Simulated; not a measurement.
## Geometry relaxation, with input and output: SiHOF₃

SiHOF₃, computed with RKS PBE0-D4/def2-TZVP.

Figures and captions count atoms from 1; the log counts them from 0 in places.

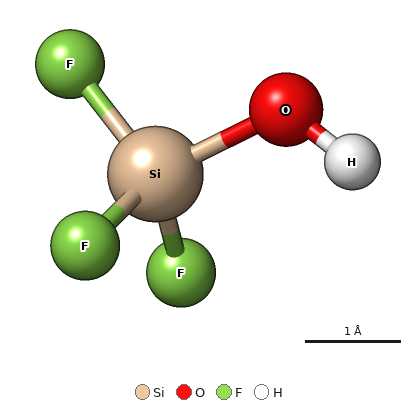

Figure 1. The input geometry (ball-and-stick view, seen at a tilt). Bond lengths as drawn: F–Si 1.56 to 1.57 Å, H–O 0.96 Å and O–Si 1.62 Å.

Input:
```yaml
crystal:
  periodic: [false, false, false]
  atoms:
    - {symbol: Si, position_ang: [-1.028670, 0.024444, -0.364589]}
    - {symbol: O, position_ang: [0.273737, -0.031840, 0.595201]}
    - {symbol: F, position_ang: [-0.504406, 0.085321, -1.833050]}
    - {symbol: F, position_ang: [-1.908777, 1.285072, -0.062210]}
    - {symbol: F, position_ang: [-1.933917, -1.240368, -0.174298]}
    - {symbol: H, position_ang: [0.165040, -0.083787, 1.547469]}
basis:
  gaussian: {orbitals: def2-TZVP}
hamiltonian: {xc: pbe0, dispersion: d4}
relax: {f_tol: 0.005, max_steps: 200}
```

Machine: 8 threads of Arm Neoverse V1, 23 GiB of memory available, shared host.

Launched with:
```bash
dft run in.yaml --threads 8 --pin off --events-out ev --progress --plain --max-ram 19148MiB
```

The program's output:
```
Functional definition: PBE0
  name "PBE0"
  cite "Adamo & Barone, J. Chem. Phys. 110, 6158 (1999) doi:10.1063/1.478522"
  cite "Perdew, Burke & Ernzerhof, Phys. Rev. Lett. 77, 3865 (1996) doi:10.1103/PhysRevLett.77.3865"
  parent pbe
  parameter a = 0.25
  parameter kappa = 0.804
  parameter beta = 0.06672455060314922
  exchange = (1 - a)*pbe_x(kappa = kappa, mu = beta*pi^2/3) + a*exact_x
  correlation = pbe_c(beta = beta)
931 factors; their error is unknown
mean field evaluation 1: about -18083.8049 eV, gradient 6.9e1 eV
mean field evaluation 2: about -18076.8052 eV, gradient 9.7e1 eV
mean field evaluation 4: about -18090.3131 eV, gradient 3.3e0 eV
mean field evaluation 8: about -18090.3972 eV, gradient 2.0e-2 eV
mean field -18090.39723472 eV, -664.8098362642 hartree, gradient 4.0e-5 eV, S^2 0.000000; 0 other end points of the search recorded, 0 dependent functions left out
the calculation of the forces begins
reference -18090.39725576 eV, -664.8098370374 hartree; 25, 25 occupied and 142, 142 virtual orbitals, 931 factors
relax step   1: F+E_penalty+E_count = -18090.48528030 eV  Δ(F+E_penalty+E_count) = +0.000e0 eV  max|allowed force component| = 7.298e-1 eV/Å  Δτ_max = 0.0000 Å  (25 SCF iters, accepted)
these checks for a lower state are left out or cut short: starts, cluster_reference, orbital_swaps, neighbouring_geometries, increment
931 factors; their error is unknown
mean field evaluation 16: about -18090.3312 eV, gradient 6.9e-1 eV
mean field -18090.40247605 eV, -664.8100288795 hartree, gradient 7.8e-6 eV, S^2 0.000000; 0 other end points of the search recorded, 0 dependent functions left out
the calculation of the forces begins
reference -18090.40249706 eV, -664.8100296519 hartree; 25, 25 occupied and 142, 142 virtual orbitals, 931 factors
relax step   2: F+E_penalty+E_count = -18090.49052843 eV  Δ(F+E_penalty+E_count) = -5.248e-3 eV  max|allowed force component| = 4.767e-1 eV/Å  Δτ_max = 0.0062 Å  (32 SCF iters, accepted)
these checks for a lower state are left out or cut short: starts, cluster_reference, orbital_swaps, neighbouring_geometries, increment
931 factors; their error is unknown
mean field -18090.40642822 eV, -664.8101741191 hartree, gradient 7.7e-6 eV, S^2 0.000000; 0 other end points of the search recorded, 0 dependent functions left out
the calculation of the forces begins
reference -18090.40644921 eV, -664.8101748904 hartree; 25, 25 occupied and 142, 142 virtual orbitals, 931 factors
relax step   3: F+E_penalty+E_count = -18090.49447046 eV  Δ(F+E_penalty+E_count) = -3.942e-3 eV  max|allowed force component| = 4.624e-2 eV/Å  Δτ_max = 0.0116 Å  (30 SCF iters, accepted)
these checks for a lower state are left out or cut short: starts, cluster_reference, orbital_swaps, neighbouring_geometries, increment
931 factors; their error is unknown
mean field evaluation 32: about -18090.4065 eV, gradient 3.6e-5 eV
mean field -18090.40648221 eV, -664.8101761031 hartree, gradient 7.1e-6 eV, S^2 0.000000; 0 other end points of the search recorded, 0 dependent functions left out
the calculation of the forces begins
reference -18090.40650319 eV, -664.8101768744 hartree; 25, 25 occupied and 142, 142 virtual orbitals, 931 factors
relax step   4: F+E_penalty+E_count = -18090.49452562 eV  Δ(F+E_penalty+E_count) = -5.515e-5 eV  max|allowed force component| = 1.883e-2 eV/Å  Δτ_max = 0.0015 Å  (22 SCF iters, accepted)
these checks for a lower state are left out or cut short: starts, cluster_reference, orbital_swaps, neighbouring_geometries, increment
931 factors; their error is unknown
mean field -18090.40651460 eV, -664.8101772938 hartree, gradient 1.0e-5 eV, S^2 0.000000; 0 other end points of the search recorded, 0 dependent functions left out
the calculation of the forces begins
reference -18090.40653559 eV, -664.8101780649 hartree; 25, 25 occupied and 142, 142 virtual orbitals, 931 factors
relax step   5: F+E_penalty+E_count = -18090.49455798 eV  Δ(F+E_penalty+E_count) = -3.236e-5 eV  max|allowed force component| = 8.731e-3 eV/Å  Δτ_max = 0.0023 Å  (22 SCF iters, accepted)
these checks for a lower state are left out or cut short: starts, cluster_reference, orbital_swaps, neighbouring_geometries, increment
931 factors; their error is unknown
mean field -18090.40652332 eV, -664.8101776139 hartree, gradient 7.7e-6 eV, S^2 0.000000; 0 other end points of the search recorded, 0 dependent functions left out
the calculation of the forces begins
reference -18090.40654430 eV, -664.8101783850 hartree; 25, 25 occupied and 142, 142 virtual orbitals, 931 factors
relax step   6: F+E_penalty+E_count = -18090.49456599 eV  Δ(F+E_penalty+E_count) = -8.008e-6 eV  max|allowed force component| = 3.039e-3 eV/Å  Δτ_max = 0.0029 Å  (33 SCF iters, accepted)
931 factors; their error is unknown
mean field evaluation 64: about -18090.4065 eV, gradient 3.9e-5 eV
```

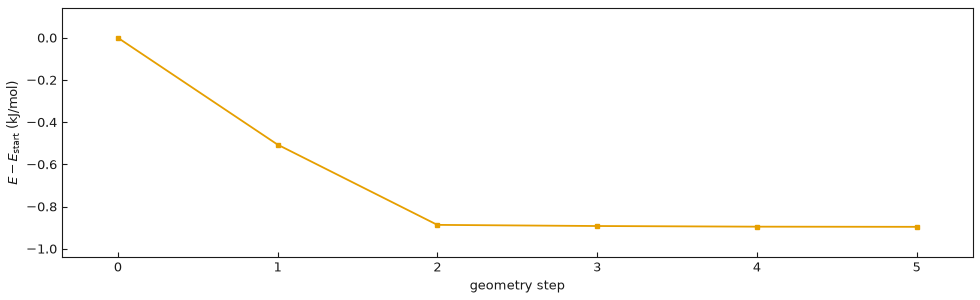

Figure 2. Progress of the relaxation, step by step (the first geometry is step 0 here and step 1 in the log).

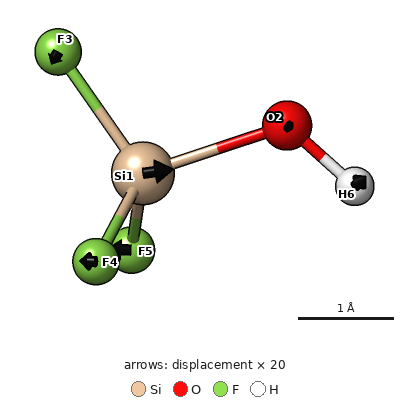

Figure 3. The starting structure with the displacements as black arrows, magnified 20 times (ball-and-stick view, seen at a tilt). The two geometries are laid on each other by the best rigid fit. After 5 geometry steps the energy has fallen by 0.90 kJ/mol. The largest force component goes from 0.73 to 0.003 eV/Å. The atom that moves furthest after the best rigid fit is Si1 (0.017 Å). By element the largest moves are Si 0.017 Å, F 0.013 Å, H 0.010 Å, O 0.004 Å. Among the contacts that change: Si1–O2 1.619 → 1.604 Å, Si1–F4 1.567 → 1.572 Å, Si1–F3 1.560 → 1.565 Å. (Atoms are counted from 1 in the order of the input.)

```
mean field -18090.40652332 eV, -664.8101776139 hartree, gradient 4.3e-5 eV, S^2 0.000000; 1 other end points of the search recorded, 0 dependent functions left out
the calculation of the forces begins
reference -18090.40654430 eV, -664.8101783849 hartree; 25, 25 occupied and 142, 142 virtual orbitals, 931 factors
Total energy: -18090.49458697 eV, -664.8134138934 hartree
Atom 0 at    -1.017114     0.023064    -0.352221 Å, force     0.002218    -0.000035    -0.003039 eV/Å
Atom 1 at     0.273551    -0.034250     0.598607 Å, force    -0.000022    -0.000217     0.001297 eV/Å
Atom 2 at    -0.512134     0.085584    -1.832184 Å, force    -0.000764    -0.000027     0.000415 eV/Å
Atom 3 at    -1.914091     1.282900    -0.070212 Å, force    -0.000802     0.000201     0.000714 eV/Å
Atom 4 at    -1.940854    -1.237968    -0.185276 Å, force    -0.000887    -0.000196     0.000354 eV/Å
Atom 5 at     0.173649    -0.080489     1.549808 Å, force     0.000257     0.000274     0.000259 eV/Å
Dipole moment:     0.093816    -0.022565     0.441777 e Å
```

Trajectory as extended XYZ (Å, eV, eV/Å), 6 frames, from step=1 to step=6:
```
6
Properties=species:S:1:pos:R:3:forces:R:3 step=1 energy=-18090.48528
Si   -1.0287    0.0244   -0.3646    0.7298  -0.0355   0.6067
O     0.2737   -0.0318    0.5952   -0.3240   0.0096  -0.1637
F    -0.5044    0.0853   -1.8331   -0.0599   0.0085  -0.1738
F    -1.9088    1.2851   -0.0622   -0.1668   0.1142  -0.0669
F    -1.9339   -1.2404   -0.1743   -0.1698  -0.1044  -0.0777
H     0.1650   -0.0838    1.5475   -0.0094   0.0076  -0.1245
6
Properties=species:S:1:pos:R:3:forces:R:3 step=2 energy=-18090.49053
Si   -1.0244    0.0242   -0.3601    0.4767  -0.0227   0.3863
O     0.2743   -0.0319    0.5955   -0.2078   0.0081  -0.1446
F    -0.5062    0.0853   -1.8323   -0.0472   0.0057  -0.1180
F    -1.9102    1.2846   -0.0641   -0.1098   0.0694  -0.0476
F    -1.9354   -1.2398   -0.1763   -0.1114  -0.0624  -0.0545
H     0.1649   -0.0836    1.5459   -0.0005   0.0020  -0.0217
6
Properties=species:S:1:pos:R:3:forces:R:3 step=3 energy=-18090.49447
Si   -1.0160    0.0236   -0.3522   -0.0074   0.0015  -0.0231
O     0.2761   -0.0322    0.5973   -0.0198  -0.0032   0.0462
F    -0.5122    0.0854   -1.8329   -0.0075  -0.0005   0.0099
F    -1.9139    1.2830   -0.0698    0.0070  -0.0071  -0.0021
F    -1.9394   -1.2376   -0.1823    0.0073   0.0071  -0.0021
H     0.1685   -0.0833    1.5483    0.0205   0.0022  -0.0289
6
Properties=species:S:1:pos:R:3:forces:R:3 step=4 energy=-18090.49453
Si   -1.0162    0.0236   -0.3523    0.0039   0.0005  -0.0039
O     0.2754   -0.0323    0.5982   -0.0188  -0.0006  -0.0021
F    -0.5126    0.0854   -1.8326    0.0000  -0.0001  -0.0005
F    -1.9141    1.2829   -0.0704    0.0018   0.0013   0.0004
F    -1.9396   -1.2374   -0.1830    0.0019  -0.0014  -0.0002
H     0.1700   -0.0832    1.5486    0.0113   0.0003   0.0063
6
Properties=species:S:1:pos:R:3:forces:R:3 step=5 energy=-18090.49456
Si   -1.0167    0.0236   -0.3524    0.0045  -0.0001   0.0058
O     0.2742   -0.0325    0.5987   -0.0076  -0.0003  -0.0087
F    -0.5126    0.0854   -1.8325    0.0026   0.0002  -0.0035
F    -1.9142    1.2830   -0.0709   -0.0013   0.0029   0.0004
F    -1.9399   -1.2376   -0.1838   -0.0013  -0.0030  -0.0002
H     0.1722   -0.0830    1.5494    0.0031   0.0003   0.0062
6
Properties=species:S:1:pos:R:3:forces:R:3 step=6 energy=-18090.49457
Si   -1.0171    0.0231   -0.3522    0.0022   0.0000  -0.0030
O     0.2736   -0.0343    0.5986    0.0000  -0.0002   0.0013
F    -0.5121    0.0856   -1.8322   -0.0008   0.0000   0.0004
F    -1.9141    1.2829   -0.0702   -0.0008   0.0002   0.0007
F    -1.9409   -1.2380   -0.1853   -0.0009  -0.0002   0.0004
H     0.1736   -0.0805    1.5498    0.0003   0.0003   0.0003
```

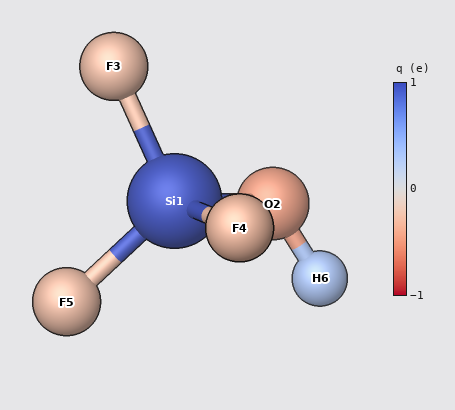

Figure 4. Mulliken charges, as the colour of each atom (ball-and-stick view, seen at an oblique angle; atoms are numbered from 1 in the order of the input; Mulliken charges depend strongly on the basis). By element: Si +0.97, O −0.48, F −0.28 to −0.27 and H +0.34 e.

Key numbers:

```tsv
quantity	value
outcome	converged
total energy	−18090.4946 eV
mean-field energy	−18090.4065 eV
dispersion energy	−0.0880 eV
SCF solution under orbital rotations	stable
largest force (length of the vector) at the end	0.004 eV/Å
dipole moment	2.17 D
wall time	6.5 s (CPU time 43 s)
peak memory	0.46 GiB
```
